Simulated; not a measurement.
# C10H12CuF6O6: removing and adding an electron, part 2 of 4

What does removing or adding an electron cost or gain for C10H12CuF6O6? Each charged state is run at several levels.

Gaussian basis; as each input shows.

## Step 10: Relaxing the charge +1 triplet

in.yaml

```yaml
crystal:
  periodic: [false, false, false]
  atoms:
    - {symbol: Cu, position_ang: [1.082442, 0.197114, 0.436822]}
    - {symbol: O, position_ang: [0.219546, -1.373450, 3.139190]}
    - {symbol: H, position_ang: [0.597363, -1.945397, 2.431389]}
    - {symbol: H, position_ang: [-0.504500, -0.922218, 2.632518]}
    - {symbol: O, position_ang: [1.939107, 0.373807, 2.295088]}
    - {symbol: H, position_ang: [1.321469, -0.253626, 2.824837]}
    - {symbol: H, position_ang: [1.697605, 1.280548, 2.568373]}
    - {symbol: O, position_ang: [-0.964253, 0.185483, 1.265194]}
    - {symbol: C, position_ang: [-1.797743, 1.099154, 0.981729]}
    - {symbol: C, position_ang: [-3.249711, 0.846866, 1.327358]}
    - {symbol: C, position_ang: [-1.440472, 2.347685, 0.385979]}
    - {symbol: C, position_ang: [-0.125877, 2.778063, 0.171104]}
    - {symbol: C, position_ang: [0.097171, 4.216921, -0.350781]}
    - {symbol: F, position_ang: [0.814006, 4.925831, 0.548343]}
    - {symbol: F, position_ang: [-1.059114, 4.882422, -0.571567]}
    - {symbol: F, position_ang: [0.786296, 4.189611, -1.506729]}
    - {symbol: O, position_ang: [0.978028, 2.167320, 0.369910]}
    - {symbol: H, position_ang: [-3.346754, 0.730805, 2.427171]}
    - {symbol: H, position_ang: [-3.569491, -0.115251, 0.877973]}
    - {symbol: H, position_ang: [-3.925340, 1.654455, 0.991545]}
    - {symbol: H, position_ang: [-2.242522, 3.055498, 0.146486]}
    - {symbol: O, position_ang: [1.266585, -1.767881, 0.587328]}
    - {symbol: C, position_ang: [1.153947, -2.604621, -0.377849]}
    - {symbol: C, position_ang: [1.262682, -4.060277, 0.009432]}
    - {symbol: C, position_ang: [0.933277, -2.256601, -1.731318]}
    - {symbol: C, position_ang: [0.778602, -0.933064, -2.179869]}
    - {symbol: C, position_ang: [0.503702, -0.689419, -3.682942]}
    - {symbol: F, position_ang: [-0.707701, -0.116457, -3.837062]}
    - {symbol: F, position_ang: [0.517641, -1.833343, -4.404928]}
    - {symbol: F, position_ang: [1.431558, 0.138653, -4.197051]}
    - {symbol: O, position_ang: [0.819784, 0.142414, -1.509809]}
    - {symbol: H, position_ang: [0.435253, -4.317268, 0.703601]}
    - {symbol: H, position_ang: [2.209058, -4.225366, 0.563205]}
    - {symbol: H, position_ang: [1.222043, -4.736933, -0.862696]}
    - {symbol: H, position_ang: [0.866292, -3.061490, -2.471963]}
basis:
  gaussian: {orbitals: def2-SVP}
total_charge: 1
magnetization: {spin_polarized: true, initial_magnetization: 2}
hamiltonian: {xc: pbe, dispersion: d4}
scf: {lower_state_search: "off"}
output: {orbitals: {seedname: orbitals}}
relax: {f_tol: 0.03, max_steps: 70}
```

The run is started by

```
> dft run in.yaml --threads 2 --pin off --events-out ev --progress --plain --max-ram 32768MiB --backend cuda --devices 0, --max-vram 18GiB
```

The program printed:

```text
Functional definition: PBE
  name "PBE"
  cite "Perdew, Burke & Ernzerhof, Phys. Rev. Lett. 77, 3865 (1996) doi:10.1103/PhysRevLett.77.3865"
  parent pbe
  parameter kappa = 0.804
  parameter beta = 0.06672455060314922
  exchange = pbe_x(kappa = kappa, mu = beta*pi^2/3)
  correlation = pbe_c(beta = beta)
these checks for a lower state are left out or cut short: stability, starts, cluster_reference, orbital_swaps, neighbouring_geometries, increment
4406 factors; their error is unknown
mean field evaluation 1: about -83667.6653 eV, gradient 9.5e1 eV
mean field evaluation 2: about -83582.2857 eV, gradient 1.7e2 eV
mean field evaluation 4: about -83689.5389 eV, gradient 5.0e1 eV
mean field evaluation 8: about -83701.2422 eV, gradient 1.2e1 eV
mean field evaluation 16: about -83701.9032 eV, gradient 4.7e-1 eV
mean field evaluation 32: about -83701.6609 eV, gradient 5.3e-4 eV
mean field -83701.66091514 eV, -3075.9793036080 hartree, gradient 5.8e-6 eV, S^2 2.004341; 0 other end points of the search recorded, 0 dependent functions left out
the calculation of the forces begins
reference -83701.66098699 eV, -3075.9793062485 hartree; 102, 100 occupied and 297, 299 virtual orbitals, 4406 factors
relax step   1: F+E_penalty+E_count = -83702.79205205 eV  Δ(F+E_penalty+E_count) = +0.000e0 eV  max|allowed force component| = 1.359e0 eV/Å  Δτ_max = 0.0000 Å  (41 SCF iters, accepted)
these checks for a lower state are left out or cut short: stability, starts, cluster_reference, orbital_swaps, neighbouring_geometries, increment
4406 factors; their error is unknown
mean field -83701.79774104 eV, -3075.9843318669 hartree, gradient 2.4e-6 eV, S^2 2.004193; 0 other end points of the search recorded, 0 dependent functions left out
the calculation of the forces begins
reference -83701.79781295 eV, -3075.9843345096 hartree; 102, 100 occupied and 297, 299 virtual orbitals, 4406 factors
relax step   2: F+E_penalty+E_count = -83702.92703333 eV  Δ(F+E_penalty+E_count) = -1.350e-1 eV  max|allowed force component| = 5.335e-1 eV/Å  Δτ_max = 0.1118 Å  (39 SCF iters, accepted)
these checks for a lower state are left out or cut short: stability, starts, cluster_reference, orbital_swaps, neighbouring_geometries, increment
4406 factors; their error is unknown
mean field evaluation 64: about -83701.8706 eV, gradient 2.7e-6 eV
mean field -83701.87062665 eV, -3075.9870103637 hartree, gradient 6.5e-6 eV, S^2 2.003906; 0 other end points of the search recorded, 0 dependent functions left out
the calculation of the forces begins
reference -83701.87069846 eV, -3075.9870130028 hartree; 102, 100 occupied and 297, 299 virtual orbitals, 4406 factors
relax step   3: F+E_penalty+E_count = -83703.00025256 eV  Δ(F+E_penalty+E_count) = -7.322e-2 eV  max|allowed force component| = 5.648e-1 eV/Å  Δτ_max = 0.1326 Å  (44 SCF iters, accepted)
[... from here on, the SCF cycles and remarks between the steps are left out ...]
relax step   4: F+E_penalty+E_count = -83702.86511332 eV  Δ(F+E_penalty+E_count) = +1.351e-1 eV  max|allowed force component| = 1.765e0 eV/Å  Δτ_max = 0.2000 Å  (48 SCF iters, rejected (line search))
relax step   5: F+E_penalty+E_count = -83703.02847330 eV  Δ(F+E_penalty+E_count) = -2.822e-2 eV  max|allowed force component| = 1.007e-1 eV/Å  Δτ_max = 0.0812 Å  (43 SCF iters, accepted)
relax step   6: F+E_penalty+E_count = -83703.03238645 eV  Δ(F+E_penalty+E_count) = -3.913e-3 eV  max|allowed force component| = 9.416e-2 eV/Å  Δτ_max = 0.0428 Å  (37 SCF iters, accepted)
relax step   7: F+E_penalty+E_count = -83703.03650651 eV  Δ(F+E_penalty+E_count) = -4.120e-3 eV  max|allowed force component| = 7.025e-2 eV/Å  Δτ_max = 0.1061 Å  (38 SCF iters, accepted)
relax step   8: F+E_penalty+E_count = -83703.03848089 eV  Δ(F+E_penalty+E_count) = -1.974e-3 eV  max|allowed force component| = 5.689e-2 eV/Å  Δτ_max = 0.0846 Å  (37 SCF iters, accepted)
relax step   9: F+E_penalty+E_count = -83703.04015175 eV  Δ(F+E_penalty+E_count) = -1.671e-3 eV  max|allowed force component| = 2.506e-1 eV/Å  Δτ_max = 0.1073 Å  (37 SCF iters, accepted)
relax step  10: F+E_penalty+E_count = -83703.04263747 eV  Δ(F+E_penalty+E_count) = -2.486e-3 eV  max|allowed force component| = 1.481e-1 eV/Å  Δτ_max = 0.0402 Å  (37 SCF iters, accepted)
relax step  11: F+E_penalty+E_count = -83703.04653318 eV  Δ(F+E_penalty+E_count) = -3.896e-3 eV  max|allowed force component| = 1.748e-1 eV/Å  Δτ_max = 0.1385 Å  (36 SCF iters, accepted)
relax step  12: F+E_penalty+E_count = -83703.04749263 eV  Δ(F+E_penalty+E_count) = -9.594e-4 eV  max|allowed force component| = 3.632e-1 eV/Å  Δτ_max = 0.0991 Å  (36 SCF iters, accepted)
relax step  13: F+E_penalty+E_count = -83703.04989236 eV  Δ(F+E_penalty+E_count) = -2.400e-3 eV  max|allowed force component| = 1.922e-1 eV/Å  Δτ_max = 0.0431 Å  (39 SCF iters, accepted)
relax step  14: F+E_penalty+E_count = -83703.04871192 eV  Δ(F+E_penalty+E_count) = +1.180e-3 eV  max|allowed force component| = 1.025e-1 eV/Å  Δτ_max = 0.1118 Å  (36 SCF iters, rejected (line search))
relax step  15: F+E_penalty+E_count = -83703.05223855 eV  Δ(F+E_penalty+E_count) = -2.346e-3 eV  max|allowed force component| = 2.252e-2 eV/Å  Δτ_max = 0.0541 Å  (36 SCF iters, accepted)
relax step  16: F+E_penalty+E_count = -83703.05422436 eV  Δ(F+E_penalty+E_count) = -1.986e-3 eV  max|allowed force component| = 1.740e-1 eV/Å  Δτ_max = 0.0985 Å  (36 SCF iters, accepted)
relax step  17: F+E_penalty+E_count = -83703.05447455 eV  Δ(F+E_penalty+E_count) = -2.502e-4 eV  max|allowed force component| = 5.020e-1 eV/Å  Δτ_max = 0.1492 Å  (36 SCF iters, accepted)
relax step  18: F+E_penalty+E_count = -83703.05745612 eV  Δ(F+E_penalty+E_count) = -2.982e-3 eV  max|allowed force component| = 1.538e-1 eV/Å  Δτ_max = 0.0253 Å  (39 SCF iters, accepted)
relax step  19: F+E_penalty+E_count = -83703.05963750 eV  Δ(F+E_penalty+E_count) = -2.181e-3 eV  max|allowed force component| = 7.285e-2 eV/Å  Δτ_max = 0.1449 Å  (35 SCF iters, accepted)
relax step  20: F+E_penalty+E_count = -83703.06177082 eV  Δ(F+E_penalty+E_count) = -2.133e-3 eV  max|allowed force component| = 3.126e-1 eV/Å  Δτ_max = 0.1951 Å  (36 SCF iters, accepted)
relax step  21: F+E_penalty+E_count = -83703.06375476 eV  Δ(F+E_penalty+E_count) = -1.984e-3 eV  max|allowed force component| = 3.230e-1 eV/Å  Δτ_max = 0.1228 Å  (36 SCF iters, accepted)
relax step  22: F+E_penalty+E_count = -83703.06621647 eV  Δ(F+E_penalty+E_count) = -2.462e-3 eV  max|allowed force component| = 2.210e-1 eV/Å  Δτ_max = 0.0982 Å  (37 SCF iters, accepted)
relax step  23: F+E_penalty+E_count = -83703.06873534 eV  Δ(F+E_penalty+E_count) = -2.519e-3 eV  max|allowed force component| = 1.200e-1 eV/Å  Δτ_max = 0.1481 Å  (36 SCF iters, accepted)
relax step  24: F+E_penalty+E_count = -83703.07021464 eV  Δ(F+E_penalty+E_count) = -1.479e-3 eV  max|allowed force component| = 2.168e-1 eV/Å  Δτ_max = 0.1902 Å  (36 SCF iters, accepted)
relax step  25: F+E_penalty+E_count = -83703.07102068 eV  Δ(F+E_penalty+E_count) = -8.060e-4 eV  max|allowed force component| = 1.589e-1 eV/Å  Δτ_max = 0.0250 Å  (34 SCF iters, accepted)
relax step  26: F+E_penalty+E_count = -83703.07245392 eV  Δ(F+E_penalty+E_count) = -1.433e-3 eV  max|allowed force component| = 2.107e-2 eV/Å  Δτ_max = 0.0863 Å  (35 SCF iters, accepted)
relax step  27: F+E_penalty+E_count = -83703.07322254 eV  Δ(F+E_penalty+E_count) = -7.686e-4 eV  max|allowed force component| = 7.851e-2 eV/Å  Δτ_max = 0.1296 Å  (35 SCF iters, accepted)
relax step  28: F+E_penalty+E_count = -83703.07370786 eV  Δ(F+E_penalty+E_count) = -4.853e-4 eV  max|allowed force component| = 5.741e-2 eV/Å  Δτ_max = 0.0548 Å  (36 SCF iters, accepted)
relax step  29: F+E_penalty+E_count = -83703.07422977 eV  Δ(F+E_penalty+E_count) = -5.219e-4 eV  max|allowed force component| = 3.610e-2 eV/Å  Δτ_max = 0.0885 Å  (36 SCF iters, accepted)
these checks for a lower state are left out or cut short: stability, starts, cluster_reference, orbital_swaps, neighbouring_geometries, increment
4406 factors; their error is unknown
mean field -83701.95489095 eV, -3075.9901070197 hartree, gradient 2.0e-6 eV, S^2 2.004299; 0 other end points of the search recorded, 0 dependent functions left out
the calculation of the forces begins
reference -83701.95496412 eV, -3075.9901097087 hartree; 102, 100 occupied and 297, 299 virtual orbitals, 4406 factors
relax step  30: F+E_penalty+E_count = -83703.07446869 eV  Δ(F+E_penalty+E_count) = -2.389e-4 eV  max|allowed force component| = 2.420e-2 eV/Å  Δτ_max = 0.0819 Å  (35 SCF iters, accepted)
Total energy: -83703.07454186 eV, -3076.0312534317 hartree
Atom 0 at     0.995174     0.023298     0.458541 Å, force     0.000092    -0.003610    -0.003774 eV/Å
Atom 1 at    -0.368352    -0.538313     3.646511 Å, force    -0.009514    -0.022049     0.000298 eV/Å
Atom 2 at    -0.420262    -1.228362     4.335629 Å, force    -0.001115     0.015461    -0.018767 eV/Å
Atom 3 at    -0.957717    -0.832270     2.921692 Å, force     0.010912     0.006488     0.018913 eV/Å
Atom 4 at     1.757670     0.119898     2.331032 Å, force    -0.009629     0.005659     0.015602 eV/Å
Atom 5 at     1.006813    -0.181813     2.958756 Å, force     0.009635     0.004498    -0.008106 eV/Å
Atom 6 at     1.920728     1.057740     2.562031 Å, force    -0.002748    -0.009925    -0.005531 eV/Å
Atom 7 at    -0.967604     0.071224     0.932882 Å, force    -0.002513     0.009644    -0.003422 eV/Å
Atom 8 at    -1.733257     1.076181     0.706428 Å, force    -0.001826    -0.007756     0.004589 eV/Å
Atom 9 at    -3.201338     0.825821     0.961271 Å, force     0.003954     0.000562    -0.004316 eV/Å
Atom 10 at    -1.303200     2.355544     0.284843 Å, force    -0.001645    -0.001851     0.000568 eV/Å
Atom 11 at     0.048302     2.721710     0.196775 Å, force     0.006667     0.002819     0.003169 eV/Å
Atom 12 at     0.403115     4.197440    -0.167122 Å, force    -0.002488     0.002844     0.003735 eV/Å
Atom 13 at     1.111133     4.734865     0.837219 Å, force    -0.004013    -0.003663    -0.005469 eV/Å
Atom 14 at    -0.700008     4.934926    -0.367046 Å, force     0.006258    -0.003896     0.001459 eV/Å
Atom 15 at     1.141798     4.204004    -1.283510 Å, force    -0.000446     0.001537    -0.000111 eV/Å
Atom 16 at     1.076184     2.005878     0.402344 Å, force    -0.006481     0.004722    -0.002670 eV/Å
Atom 17 at    -3.353825     0.679294     2.051374 Å, force     0.000153    -0.000366     0.001336 eV/Å
Atom 18 at    -3.515948    -0.106705     0.452432 Å, force     0.000352     0.002477     0.002016 eV/Å
Atom 19 at    -3.824338     1.672103     0.622831 Å, force     0.001236    -0.000930     0.000196 eV/Å
Atom 20 at    -2.059757     3.122428     0.084574 Å, force     0.002955    -0.001437     0.000359 eV/Å
Atom 21 at     1.554191    -1.852165     0.387334 Å, force     0.009639    -0.006485    -0.007162 eV/Å
Atom 22 at     1.452785    -2.670167    -0.584539 Å, force    -0.024199    -0.005990     0.013001 eV/Å
Atom 23 at     1.943054    -4.070468    -0.336500 Å, force     0.001321     0.004236    -0.003972 eV/Å
Atom 24 at     0.904814    -2.324272    -1.859586 Å, force     0.004501     0.004363    -0.007108 eV/Å
Atom 25 at     0.522680    -1.012269    -2.189933 Å, force     0.007387    -0.005842     0.000793 eV/Å
Atom 26 at    -0.106271    -0.727010    -3.582559 Å, force    -0.010995     0.018259    -0.002028 eV/Å
Atom 27 at    -1.379750    -0.332941    -3.397171 Å, force     0.020152    -0.007292    -0.005481 eV/Å
Atom 28 at    -0.098579    -1.821742    -4.359073 Å, force     0.000909     0.001901    -0.000650 eV/Å
Atom 29 at     0.571053     0.250548    -4.193904 Å, force    -0.010929    -0.015490     0.010279 eV/Å
Atom 30 at     0.605657     0.024425    -1.460709 Å, force    -0.002772    -0.003398     0.000592 eV/Å
Atom 31 at     1.252471    -4.572719     0.374501 Å, force     0.007102     0.008966    -0.006099 eV/Å
Atom 32 at     2.934849    -4.031598     0.155746 Å, force    -0.003081    -0.002305    -0.000015 eV/Å
Atom 33 at     2.000139    -4.667733    -1.263598 Å, force    -0.000138     0.004883     0.006021 eV/Å
Atom 34 at     0.787575    -3.106790    -2.619483 Å, force     0.001309     0.002968     0.001753 eV/Å
Dipole moment:    -0.525576    -1.421789     1.272935 e Å
Checks for a lower state left out: stability, starts, cluster_reference, orbital_swaps, neighbouring_geometries, increment
```

It took 2.4 min on 1 × H100 (card shared with other runs) with 2 threads of AMD EPYC 7R13, shared host.

Step by step: (the energy doesn't fall at every step)

| step | energy from step 1 (eV) | largest force component (eV/Å) |
| --- | --- | --- |
| 1 | 0.0000 | 1.3588 |
| 2 | -0.1350 | 0.5335 |
| 3 | -0.2082 | 0.5648 |
| 4 | -0.0731 | 1.7650 |
| 5 | -0.2364 | 0.1007 |
| 6 | -0.2403 | 0.0942 |
| 7 | -0.2445 | 0.0703 |
| 8 | -0.2464 | 0.0569 |
| 9 | -0.2481 | 0.2506 |
| 10 | -0.2506 | 0.1481 |
| 11 | -0.2545 | 0.1748 |
| 12 | -0.2554 | 0.3632 |
| 13 | -0.2578 | 0.1922 |
| 14 | -0.2567 | 0.1025 |
| 15 | -0.2602 | 0.0225 |
| 16 | -0.2622 | 0.1740 |
| 17 | -0.2624 | 0.5020 |
| 18 | -0.2654 | 0.1538 |
| 19 | -0.2676 | 0.0728 |
| 20 | -0.2697 | 0.3126 |
| 21 | -0.2717 | 0.3230 |
| 22 | -0.2742 | 0.2210 |
| 23 | -0.2767 | 0.1200 |
| 24 | -0.2782 | 0.2168 |
| 25 | -0.2790 | 0.1589 |
| 26 | -0.2804 | 0.0211 |
| 27 | -0.2812 | 0.0785 |
| 28 | -0.2817 | 0.0574 |
| 29 | -0.2822 | 0.0361 |
| 30 | -0.2824 | 0.0242 |

The force was under the threshold of 0.03 eV/Å already at step 15, but the program went on to step 30.

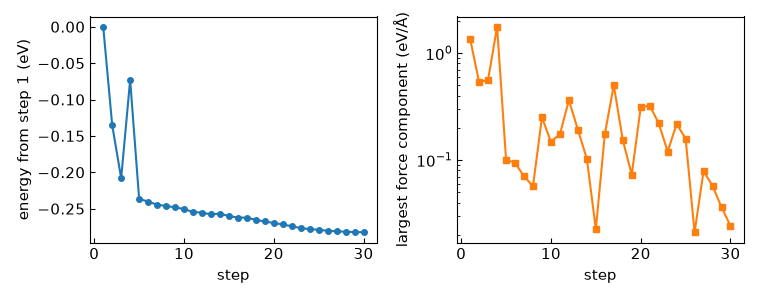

Energy and force, step by step.

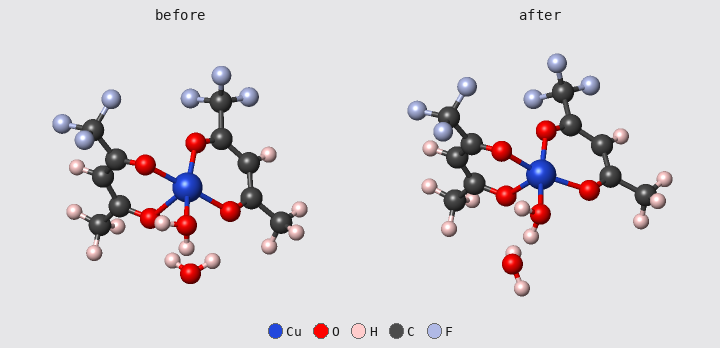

Before and after, at one scale.

Close pairs (by a distance rule), those that changed most:

| bond | before (Å) | after (Å) | change (Å) |
| --- | --- | --- | --- |
| Cu1–O8 | 2.208 | 2.020 | -0.188 |
| Cu1–O5 | 2.054 | 2.024 | -0.030 |
| Cu1–O22 | 1.979 | 1.958 | -0.021 |
| C23–C25 | 1.415 | 1.430 | +0.015 |
| C9–C11 | 1.429 | 1.414 | -0.015 |
| O8–C9 | 1.269 | 1.284 | +0.015 |
| C12–C13 | 1.547 | 1.561 | +0.014 |
| O2–H4 | 0.992 | 0.979 | -0.013 |

(Continued in part 3 of 4.)
